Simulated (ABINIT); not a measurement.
# Ir: phonon dispersion

Iridium (Ir) in the cubic space group Fm3̄m; a = 3.808 Å. The plot shows phonons computed with LDA in ABINIT from force constants that density-functional perturbation theory gave on 4 × 4 × 4 wavevectors (a plane-wave cutoff of 816 eV and 12 × 12 × 12 k-points), at the computed lattice constants. The density of states beside it is slightly smoothed.

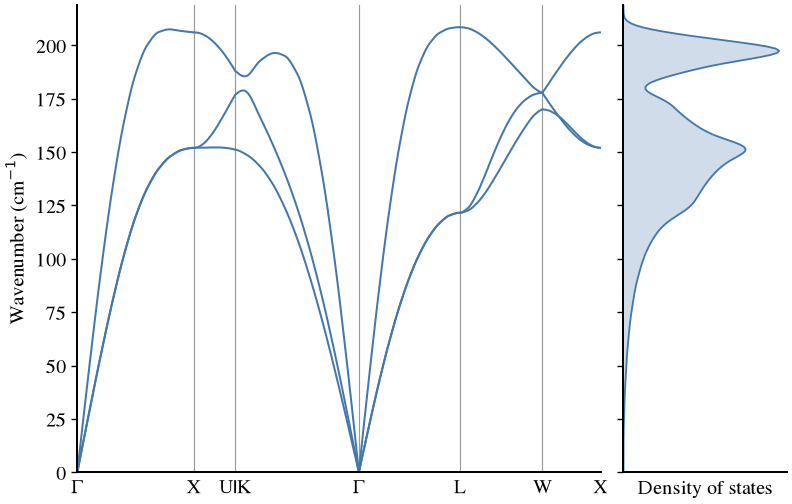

There is one atom in the primitive cell, so all three branches are acoustic. Half of the modes lie below 154 cm⁻¹, and the density of states is highest near 197 cm⁻¹. The slopes of the acoustic branches next to Γ give speeds of sound towards X of 3.2 km/s for the two transverse waves and 5.5 km/s for the longitudinal one.

| point | frequencies (cm⁻¹) |
| --- | --- |
| Γ | 0.0 (3×) |
| X | 152 (2×), 206 |
| U, K | 151, 177, 188 |
| L | 122 (2×), 208 |
| W | 170, 178 (2×) |

Wall times in the study that this comes from, which may hold more runs than are used here (ABINIT, LDA, Ir, 1 atom, k-mesh 12×12×12, cutoff 30 Ha), on shared hosts:

| run | q-mesh | hardware | wall time |
| --- | --- | --- | --- |
| single point | – | 4 MPI ranks of Arm Neoverse V1 | 9.8 s |
| phonons by linear response | 4×4×4 | 4 MPI ranks of Arm Neoverse V1 | 38 min |
| phonon dispersion | 4×4×4 | 1 thread of Arm Neoverse V1 | 0.52 s |

Each time is that of one step. Some steps read the files of earlier runs, which need not all be listed here.
